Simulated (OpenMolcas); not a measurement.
Multiconfigurational calculation for Ti³⁺

System: Ti³⁺, among 4 point charges of −1.6 e at 2.02 Å, tetrahedron (Td), whose field is part of the energies.
Method: state-averaged CASSCF, active space 1 electron in the shell 3d, basis ANO-RCC-VTZP, DKH2 scalar Hamiltonian, spin-orbit coupling by RASSI with atomic mean-field integrals (OpenMolcas).

Key numbers:

```
                                 quantity                                                                 value
                                  outcome                                                             converged
      energy of the lowest spin-free term                                                    −856.12173 hartree
    energy of the lowest spin-orbit level                                                    −856.12181 hartree
largest spread among components of a term                                                              0.0 cm⁻¹
                                 hardware  1 thread of Arm Neoverse V2, 24 GiB of memory available, shared host
                                wall time                                                                 1.8 s
```

Remarks:

Caveats: point charges lack covalency, field too small at true ligand charges.

Input:
```
&GATEWAY
Coord
1

Ti 0.0 0.0 0.0
Basis=ANO-RCC-VTZP
Group=NoSym
NoMove
AngMom=0.0 0.0 0.0
AMFI
XField
4 Angstrom 0
1.166248 1.166248 1.166248 -1.600000
1.166248 -1.166248 -1.166248 -1.600000
-1.166248 1.166248 -1.166248 -1.600000
-1.166248 -1.166248 1.166248 -1.600000
&SEWARD
&RASSCF
FileOrb=start.orb
Symmetry=1
Spin=2
nActEl=1 0 0
Inactive=9
Ras2=5
CIRoot=5 5 1
SDav=5
CIMx=300
Iter=120 100
PrWF=0.3
OrbListing=Nothing
MaxOrb=0
>>> COPY $Project.JobIph JOB001
&RASSI
NrOfJobIphs=1 5
1 2 3 4 5
IphNames
JOB001
EJob
SpinOrbit
DIPRint=1.0
SOCoupling=1000.0
Subsets=2
Property=9
'ANGMOM' 1 'ANGMOM' 2 'ANGMOM' 3 'MLTPL  1' 1 'MLTPL  1' 2 'MLTPL  1' 3
'AMFI' 1 'AMFI' 2 'AMFI' 3
SOProperty=3
'ANGMOM' 1 'ANGMOM' 2 'ANGMOM' 3
```

The file start.orb holds starting orbitals from an earlier step. A driver script formed the levels outside the program, from RASSI's spin-orbit matrix and the active-space energies, averaged over the components of each term or state.

Run as:
```bash
OMP_NUM_THREADS=1 MOLCAS_MEM=1689 MOLCAS_PROJECT=a pymolcas a.inp > a.log  # once for each step of the input, in one work folder
```

Output (extracts):
```
--- SEWARD ---
Basis set label: TI.ANO-RCC...6S5P3D2F1G.

      Electronic valence basis set:
      ------------------
      Associated Effective Charge  22.000000 au
      Associated Actual Charge     22.000000 au
      Nuclear Model: Point charge

      Shell  nPrim  nBasis  Cartesian Spherical Contaminant
         s      21       6        X
         p      15       5        X
         d      10       3                 X
         f       6       2                 X
         g       4       1                 X
                  Relativistic Douglas-Kroll-Hess integrals:
                    - DKH order of Hamiltonian: 2
                    - DKH order of Properties : 0
                  Atomic mean-field integrals
--- RASSCF ---
Wave function specifications:
      -----------------------------

      Number of closed shell electrons          18
      Number of electrons in active shells       1
      Max number of holes in RAS1 space          0
      Max nr of electrons in RAS3 space          0
      Number of inactive orbitals                9
      Number of active orbitals                  5
      Number of secondary orbitals              45
      Spin quantum number                      0.5
      State symmetry                             1
Orbital specifications:
      -----------------------

      Symmetry species                           1
                                                 a
      Frozen orbitals                            0
      Inactive orbitals                          9
      Active orbitals                            5
      RAS1 orbitals                              0
      RAS2 orbitals                              5
      RAS3 orbitals                              0
      Secondary orbitals                        45
      Deleted orbitals                           0
      Number of basis functions                 59
      Number of CSFs                             5
      Number of root(s) required                 5
      Iter CI   SX   CI       RASSCF       Energy    max ROT     max BLB   max BLB  Level Ln srch  Step   QN
          iter iter root      energy       change     param      element    value   shift minimum  type update
 Nr of preliminary CI iterations:   1
        1   1   13    0  -856.03221336    0.00E+00  -1.94E-01*   9  23 1 -2.33E-01*  0.34   0.00    SX    NO
        2   1   11    0  -856.11400831   -8.18E-02* -1.74E-02    6  17 1 -5.53E-02*  0.45   0.00    SX    NO
        3   1   11    0  -856.11630318   -2.29E-03*  6.74E-03    3  21 1  5.23E-03*  0.44   0.00    SX    NO
        4   1   10    0  -856.11640585   -1.03E-04*  1.23E-03    6  17 1 -2.05E-03*  0.44   0.00    SX    NO
        5   1    9    0  -856.11641384   -7.99E-06* -5.51E-04    9  10 1  7.34E-04*  0.44   1.45    LS   YES
        6   1    8    0  -856.11641468   -8.44E-07*  8.99E-05    6  17 1  4.32E-04*  0.44   1.00    QN   YES
        7   1    7    0  -856.11641493   -2.46E-07* -5.07E-05    8  13 1  1.40E-04*  0.44   1.25    QN   YES
        8   1    6    0  -856.11641496   -3.43E-08* -1.74E-05    5  23 1 -2.09E-05   0.44   1.16    QN   YES
        9   1    4    0  -856.11641497   -1.28E-09  -2.45E-06    8  25 1 -5.26E-06   0.44   1.09    QN   YES
      Convergence after  9 iterations
       10   1    4    0  -856.11641497   -3.16E-11  -2.45E-06    9  20 1  8.96E-07   0.44   1.09    QN   YES
      Natural orbitals and occupation numbers for root  1
      sym 1:   1.000000   0.000000   0.000000   0.000000   0.000000
      Natural orbitals and occupation numbers for root  2
      sym 1:   0.000000   0.000000   0.000000   0.000000   1.000000
      Natural orbitals and occupation numbers for root  3
      sym 1:   1.000000  -0.000000   0.000000   0.000000   0.000000
::    RASSCF root number  1 Total energy:   -856.12172897
::    RASSCF root number  2 Total energy:   -856.12172897
::    RASSCF root number  3 Total energy:   -856.11287230
::    RASSCF root number  4 Total energy:   -856.11287230
::    RASSCF root number  5 Total energy:   -856.11287230
--- RASSI ---
SPIN-FREE ENERGIES:
  (Shifted by EMIN (a.u.) =       -856.1217289685)

 SF State       Relative EMIN(au)   Rel lowest level(eV)    D:o, cm**(-1)      L_eff

     1             0.0000000000        0.0000000000              0.0000         2.0
     2             0.0000000000        0.0000000000              0.0000         2.0
     3             0.0088566706        0.2410022850           1943.8145         2.0
     4             0.0088566706        0.2410022850           1943.8145         2.0
     5             0.0088566706        0.2410022850           1943.8145         2.0
     Dipole printing threshold changed to   1.00000000E+00

++ Dipole transition strengths (spin-free states):
   -----------------------------------------------
     for osc. strength at least  1.00000000E+00

  ( Max oscillator strength is only    8.3194777511126306E-008 )
--
Eigenvalues of complex Hamiltonian:
   -----------------------------------
  (Shifted by EMIN (a.u.) =       -856.1217289685)

 SO State       Relative EMIN(au)   Rel lowest level(eV)    D:o, cm**(-1)     J-value

     1            -0.0000787274        0.0000000000              0.0000         1.6
     2            -0.0000787274        0.0000000000              0.0000         1.7
     3            -0.0000787274        0.0000000000              0.0000         1.7
     4            -0.0000787274        0.0000000000              0.0000         1.4
     5             0.0086039923        0.2362688408           1905.6367         1.8
     6             0.0086039923        0.2362688408           1905.6367         1.8
     7             0.0086039923        0.2362688408           1905.6367         1.4
     8             0.0086039923        0.2362688408           1905.6367         1.4
     9             0.0095194820        0.2611805845           2106.5635         2.0
    10             0.0095194820        0.2611805845           2106.5635         2.0
Weights of the five most important spin-orbit-free states for each spin-orbit state.

 SO State  Total energy (au)           Spin-free states, spin, and weights
 -------------------------------------------------------------------------------------------------------
    1        -0.000079       1 0.5  0.6152    2 0.5  0.3758    4 0.5  0.0039    5 0.5  0.0038    3 0.5  0.0013
    2        -0.000079       2 0.5  0.7481    1 0.5  0.2429    5 0.5  0.0058    4 0.5  0.0020    3 0.5  0.0012
    3        -0.000079       2 0.5  0.6397    1 0.5  0.3513    3 0.5  0.0042    4 0.5  0.0027    5 0.5  0.0021
    4        -0.000079       1 0.5  0.7726    2 0.5  0.2183    3 0.5  0.0053    4 0.5  0.0034    5 0.5  0.0003
    5         0.008604       5 0.5  0.6539    3 0.5  0.1761    4 0.5  0.1609    2 0.5  0.0086    1 0.5  0.0005
    6         0.008604       5 0.5  0.6540    3 0.5  0.1758    4 0.5  0.1612    2 0.5  0.0086    1 0.5  0.0005
    7         0.008604       4 0.5  0.4994    3 0.5  0.4848    1 0.5  0.0086    5 0.5  0.0067    2 0.5  0.0005
    8         0.008604       4 0.5  0.4997    3 0.5  0.4846    1 0.5  0.0086    5 0.5  0.0067    2 0.5  0.0005
    9         0.009519       3 0.5  0.3333    4 0.5  0.3333    5 0.5  0.3333    2 0.5  0.0000    1 0.5  0.0000
   10         0.009519       3 0.5  0.3333    5 0.5  0.3333    4 0.5  0.3333    1 0.5  0.0000    2 0.5  0.0000
 -------------------------------------------------------------------------------------------------------
```

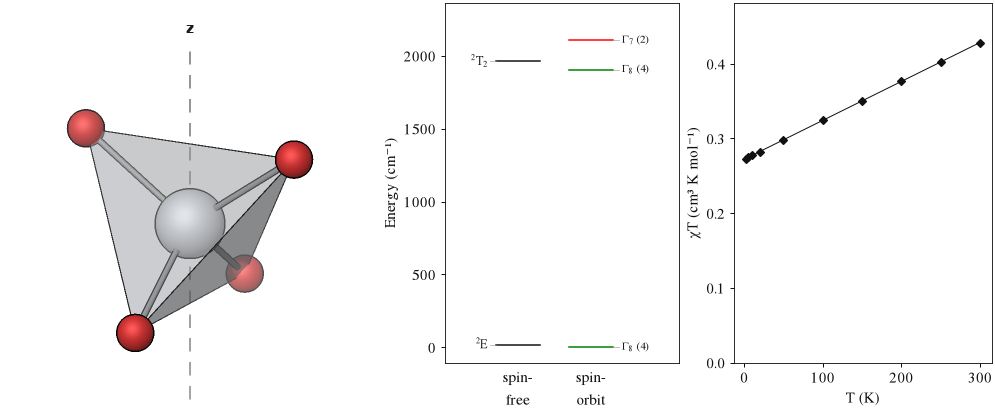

**Figure 1.** Ti³⁺ (3d) among 4 point charges of −1.6 e at 2.02 Å, arranged as: tetrahedron (Td), with its levels and susceptibility. Labels give the representation in O, Td, D4 or D3 as the site allows (double group for half-integer spin) where it could be assigned and, in brackets, the degeneracy; spin-free states, where drawn, share the zero of the spin-orbit levels. Powder susceptibility by Van Vleck's formula. The ground level is Γ₈, 4-fold degenerate, 100 % from states of spin multiplicity 2. The next level lies at 1,910 cm⁻¹ (Γ₈). The lowest spin-free state is ²E, from the free-ion D term; of the same spin there follows at 1,940 cm⁻¹ (²T₂) above it. A ligand-field fit to the spin-free states gives |10Dq| = 1,940 cm⁻¹. χT is 0.273 cm³ K mol⁻¹ at 2 K and 0.428 at 300 K, an effective moment of 1.85 μB.
